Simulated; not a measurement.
# Single-point calculation of AlAs (part 1 of 2)

AlAs (F-43m, 2 atoms in the cell), computed with DFT, HSE06, plane waves, PAW, no spin polarisation (unnamed code).

The structure derives from an entry of the Crystallography Open Database. The geometry comes from this level: r2SCAN. Figures and captions count atoms from 1; the log counts them from 0 in places.

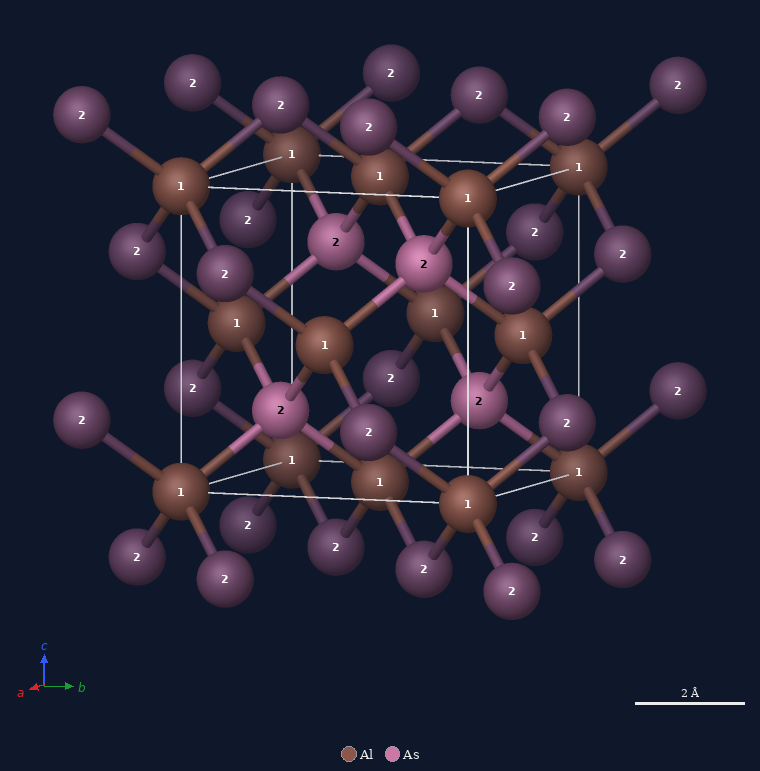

The input geometry (ball-and-stick view of the cell 4 times as large as that of the calculation, set on its symmetry axes, seen slightly off an axis; neighbours outside the cell are drawn fainter; atoms are numbered from 1 in the order of the input). Near neighbours in the crystal (not all of them lie inside the picture): Al has 4 As at 2.46 Å; As has 4 Al at 2.46 Å.

**Results in brief**

- outcome: converged
- space group (tolerance 0.01 Å): F-43m (216)
- electrons treated: 18
- free energy: −5396.2302 eV
- Fermi energy: 5.840 eV
- gap on the k-point mesh: 2.10 eV
- pressure: 0.47 GPa
- largest force (length of the vector): under 0.001 eV/Å
- hardware: 4 threads of Arm Neoverse N1, 16 GiB of memory available, shared host
- wall time: 16 s (CPU time 57 s)
- peak memory: 0.62 GiB

**Remarks**

Warnings of the run: the exchange loop's threshold is looser than advised for the stress; the SCF threshold is looser than advised for the printed stress.

**The input**
```yaml
crystal:
  lattice:
    - [0.0, 2.8389251756, 2.8389251756]
    - [2.8389251756, 0.0, 2.8389251756]
    - [2.8389251756, 2.8389251756, 0.0]
  atoms:
    - { symbol: Al, position: [0.0, 0.0, 0.0] }
    - { symbol: As, position: [0.25, 0.25, 0.25] }
kpoints:
  mp_grid: { grid: [4, 4, 4] }
  band_path:
    path:
      - [0.0, 0.0, 0.0]
      - [-0.5, -0.5, 0.0]
      - [-0.375, -0.375, 0.25]
      - [-0.375, 0.0, 0.375]
      - [0.0, 0.0, 0.5]
      - [-0.5, -0.25, 0.25]
      - [0.0, 0.5, 0.5]
    npoints: 1
hamiltonian:
  xc: hse06
scf:
  occupations: { method: fixed }
  n_extra_bands: 4
output:
  forces: true
  stress: true
  eigenvalues: true
  write_density: true
  write_potential: true
  elf: true
  volumetric_format: npy
```

Command:
```bash
dft run input.yaml --threads 4 --pin off --max-ram 3686MiB --backend cpu --events-out ev --progress --plain --runs-dir out
```

**The program's output**
```
Warning: output.stress: scf.convergence.dr2_threshold = 1e-7 eV (the SCF's general default) is looser than the 2e-10 eV advised for a printed stress (1e-10 eV for each atom of the cell: 2). What an SCF threshold leaves in a stress goes as its square root, and in the free energy as the threshold itself, and one threshold admits the most on a small cell: of the crystals measured, under no hybrid functional and no lock of the moments, on runs that ended without the residual-converged pass, on stresses that held no estimate of that error, the worst erred by over 100 MPa in a component at 1e-7 eV an atom and by under 5 at 1e-10. Set scf.convergence.dr2_threshold to 2e-10 eV or tighter. The threshold is an SCF's pass mark: one that does not reach it within its budget of iterations ends unconverged, or closes short of it on a stop that the run arms, and scf.convergence.dr2_threshold's page says what that costs each kind of run
Warning: output.stress: scf.exx.energy_threshold = 1e-6 eV is looser than the 2e-8 eV advised for a stress under a hybrid functional (1e-8 eV for each atom of the cell: 2). Every SCF of the exchange loop can meet its threshold on dr2 while the loop round them stops early: no threshold on dr2 bounds what that leaves in the stress. Set scf.exx.energy_threshold to 2e-8 eV or tighter. The threshold is the loop's pass mark: a loop that does not reach it within its budget of cycles ends unconverged, and scf.exx.energy_threshold's page has the law
scf.n_extra_bands = 4 over 9 filled bands (N_el = 18.0): the run solves 13 bands
Engine: dft, aarch64-unknown-linux-gnu
Pseudopotentials: kind: paw
Pseudopotential: Al, paw, valence charge 3, recommended cutoff 420 eV (normal), Al.paw
Pseudopotential: As, paw, valence charge 15, recommended cutoff 420 eV (normal), As.paw
Functional definition: HSE06
  parameter a = 0.25
  parameter omega = 0.11/bohr
  exchange = pbe_x - a*pbe_x_sr(omega) + a*exact_x_sr(omega)
  correlation = pbe_c
davidson cushion auto → on  (no smearing: the cushion is to keep the highest requested band from converging to the state above it; pin scf.eigensolver.cushion to override)
Crystal: 2 atoms, lattice volume = 45.761 Å³
Basis set: ecut = 420 eV, 893 PW (Γ), exchange–correlation on 54×54×54 points (8 copies of the dense FFT grid, shifted against one another)
Bands: 13, of which v1, the nominal top of the filled ones, is band 9 counted from 1 (8 counted from 0)
Symmetry: 24 space group operations
Space group: F-43m (ITA 216), of the structure as read, at distance tolerance 3.6e-5 Å
k-points: 8 of 64 (time reversal used)
Non-local potential: Al, projectors of the file, l = 0: 2, l = 1: 2, l = 2: 1
Non-local potential: As, projectors of the file, l = 0: 2, l = 1: 2, l = 2: 3, l = 3: 1
PAW form: soft (Blöchl's): semilocal exchange-correlation on the pseudo side does not see the compensation charge
PAW frozen core: Al, regenerated for the run's functional, and the local potential with it (the file was generated under x = pbe(κ = 0.804, μ = 0.2195149727645171), c = pbe(β = 0.06672455060314922))
PAW frozen core: As, regenerated for the run's functional, and the local potential with it (the file was generated under x = pbe(κ = 0.804, μ = 0.2195149727645171), c = pbe(β = 0.06672455060314922))
PAW one-centre angular grid: Al, 110 points (default); XC on 64 Gauss nodes
PAW one-centre angular grid: As, 590 points (default); XC on 64 Gauss nodes
Initial density: superposition of atomic densities (neutral atoms: chi_scale 0, normalization atom), corrected by the library's trained network
Initial wavefunctions: pseudopotential atomic-orbital guess
Functional: x = pbe(κ = 0.804, μ = 0.2195149727645171), c = pbe(β = 0.06672455060314922), warm-up for x = pbe(κ = 0.804, μ = 0.2195149727645171) + 0.25 (exact − pbe) at short range (hse, ω = 0.20786987370883472 Å⁻¹), c = pbe(β = 0.06672455060314922); HSE06 as pw.x's `hse` composes it (authors' and Libxc's form: `xc: wpbeh`)
SCF iter   1: F=—  HF=-5394.491104 eV  |F-HF|=—  |Δ(HF+E_count)|=         —  Δρ=7.14e-4  dr2=1.38e-4  ethr=1.77e-3  ⟨swp⟩=2.0  Hψ=705  notcnv=0
preconditioner: auto → none  [insulator: Δε(μ)=1.434 eV  Ē_g=9.788 eV  n_scr=14 (ndim 8)  ℏωp=15.5 eV  f_vac=0.006]
SCF iter   2: F=-5394.491194 eV  HF=-5394.491154 eV  |F-HF|=4.07e-5  |Δ(HF+E_count)|=   4.92e-5  Δρ=3.16e-4  dr2=2.29e-5  ethr=7.69e-7  ⟨swp⟩=5.2  Hψ=369  notcnv=0  defer=1
SCF 1 stopped early in 2 iterations: F = -5394.491194 eV  dr2 = 2.29e-5
  greatest PAW one-centre occupation: 0.999 electrons in one spin orbital (limit 2), on the As atom at site 1 (counted from 0), in its partial waves of l = 2
Initial density: handed on by an earlier stage of this run
Initial wavefunctions: those handed on with the density
Functional: x = pbe(κ = 0.804, μ = 0.2195149727645171) + 0.25 (exact − pbe) at short range (hse, ω = 0.20786987370883472 Å⁻¹), c = pbe(β = 0.06672455060314922); HSE06 as pw.x's `hse` composes it (authors' and Libxc's form: `xc: wpbeh`)
Exchange kernel: α = 0.2500, screened, ω = 0.2079 Å⁻¹, Wigner–Seitz truncation, v(0) = 1027.4115 eV·Å³, q-mesh 4×4×4, nearest image of the exchange supercell L = 16.06 Å, pair-density grid 15×15×15, without the augmentation charges, whose exchange is taken in its separable form by FFT convolution over the k-point mesh (sized by the pseudopotential files, 24×24×24 at the most), smooth part of the exact exchange by density-matrix convolution
Frozen-core exchange: fock
SCF iter   1: F=—  HF=-5396.234300 eV  |F-HF|=—  |Δ(HF+E_count)|=         —  Δρ=4.30e-3  dr2=5.67e-3  ethr=1.27e-6  ⟨swp⟩=7.0  Hψ=573  notcnv=0
preconditioner: auto → none  [insulator: Δε(μ)=2.091 eV  Ē_g=11.134 eV  n_scr=14 (ndim 8)  ℏωp=15.5 eV  f_vac=0.007]
SCF iter   2: F=—  HF=-5396.226544 eV  |F-HF|=—  |Δ(HF+E_count)|=   7.76e-3  Δρ=2.09e-3  dr2=1.39e-3  ethr=1.27e-6  ⟨swp⟩=4.0  Hψ=447  notcnv=0
SCF iter   3: F=—  HF=-5396.226325 eV  |F-HF|=—  |Δ(HF+E_count)|=   2.19e-4  Δρ=9.18e-4  dr2=3.98e-4  ethr=1.27e-6  ⟨swp⟩=3.0  Hψ=296  notcnv=0
SCF iter   4: F=—  HF=-5396.229951 eV  |F-HF|=—  |Δ(HF+E_count)|=   3.63e-3  Δρ=6.15e-4  dr2=6.61e-5  ethr=7.71e-7  ⟨swp⟩=4.0  Hψ=411  notcnv=0
iter 5 solved again at ethr=1.78e-8 eV; its pass at ethr=3.52e-7 eV (dr2=3.20e-6 eV) is discarded
SCF iter   5: F=—  HF=-5396.229914 eV  |F-HF|=—  |Δ(HF+E_count)|=   3.71e-5  Δρ=1.32e-4  dr2=5.83e-6  ethr=1.78e-8  ⟨swp⟩=2.4  Hψ=524  notcnv=0
SCF iter   6: F=-5396.229912 eV  HF=-5396.229912 eV  |F-HF|=7.37e-8  |Δ(HF+E_count)|=   1.82e-6  Δρ=1.52e-5  dr2=3.56e-6  ethr=1.75e-8  ⟨swp⟩=3.0  Hψ=299  notcnv=0
SCF 2 stopped early in 6 iterations: F = -5396.229912 eV  dr2 = 3.56e-6
hybrid outer 1: dexx = +4.276e-3 eV, tail = 4.62e-5 eV
Exchange kernel: α = 0.2500, screened, ω = 0.2079 Å⁻¹, Wigner–Seitz truncation, v(0) = 1027.4115 eV·Å³, q-mesh 4×4×4, nearest image of the exchange supercell L = 16.06 Å, pair-density grid 15×15×15, without the augmentation charges, whose exchange is taken in its separable form by FFT convolution over the k-point mesh (sized by the pseudopotential files, 24×24×24 at the most), smooth part of the exact exchange by density-matrix convolution
Frozen-core exchange: fock
SCF iter   1: F=—  HF=-5396.230174 eV  |F-HF|=—  |Δ(HF+E_count)|=         —  Δρ=7.08e-5  dr2=1.21e-6  ethr=1.28e-6  ⟨swp⟩=2.1  Hψ=241  notcnv=0
preconditioner: auto → none  [insulator: Δε(μ)=2.103 eV  Ē_g=11.130 eV  n_scr=14 (ndim 8)  ℏωp=15.5 eV  f_vac=0.009]
SCF iter   2: F=—  HF=-5396.230175 eV  |F-HF|=—  |Δ(HF+E_count)|=   5.33e-7  Δρ=1.17e-5  dr2=1.44e-7  ethr=5.35e-9  ⟨swp⟩=4.0  Hψ=414  notcnv=0
SCF iter   3: F=—  HF=-5396.230176 eV  |F-HF|=—  |Δ(HF+E_count)|=   1.17e-6  Δρ=1.45e-5  dr2=5.30e-8  ethr=1.35e-10  ⟨swp⟩=4.6  Hψ=410  notcnv=0
SCF iter   4: F=-5396.230176 eV  HF=-5396.230176 eV  |F-HF|=2.43e-10  |Δ(HF+E_count)|=   1.16e-8  Δρ=3.25e-6  dr2=4.11e-9  ethr=1.35e-10  ⟨swp⟩=3.0  Hψ=288  notcnv=0
SCF 3 converged in 4 iterations: F = -5396.230176 eV  dr2 = 4.11e-9
  Residual-converged pass: ⟨swp⟩=3.0  Hψ=247  notcnv=0  max |occ|·‖R‖ = 2.4e-6 eV (tolerance 2.4e-6 eV)  dr2=4.11e-9  dr2_onsite=1.38e-9  max |Δocc| = 0.0e0
```

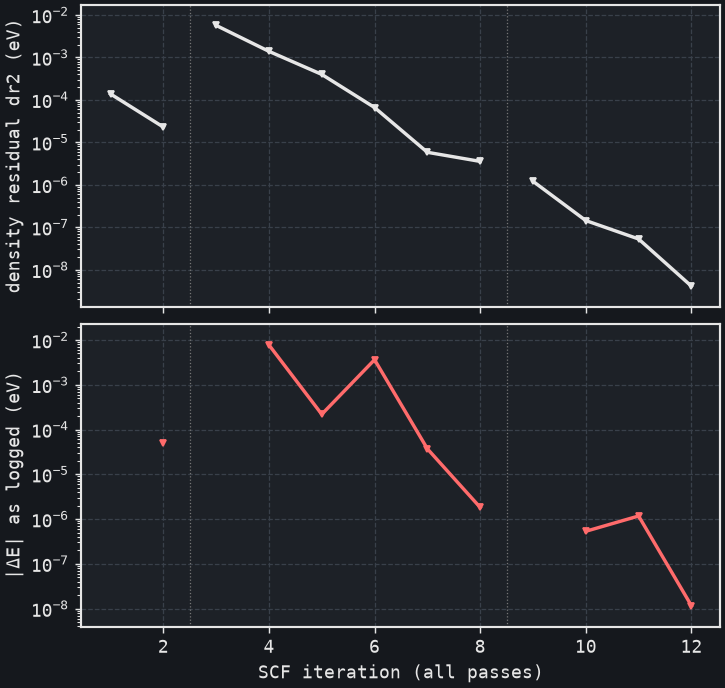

Convergence of the self-consistent field: density residual dr2 and size of the energy change against the SCF iteration. The run starts with a semilocal functional; after that each stretch between dotted lines is one SCF of the hybrid functional between two exact rebuilds of the exchange operator by the outer loop. Early passes are stopped at a loose threshold. The passes take 2, 6 and 4 iterations.
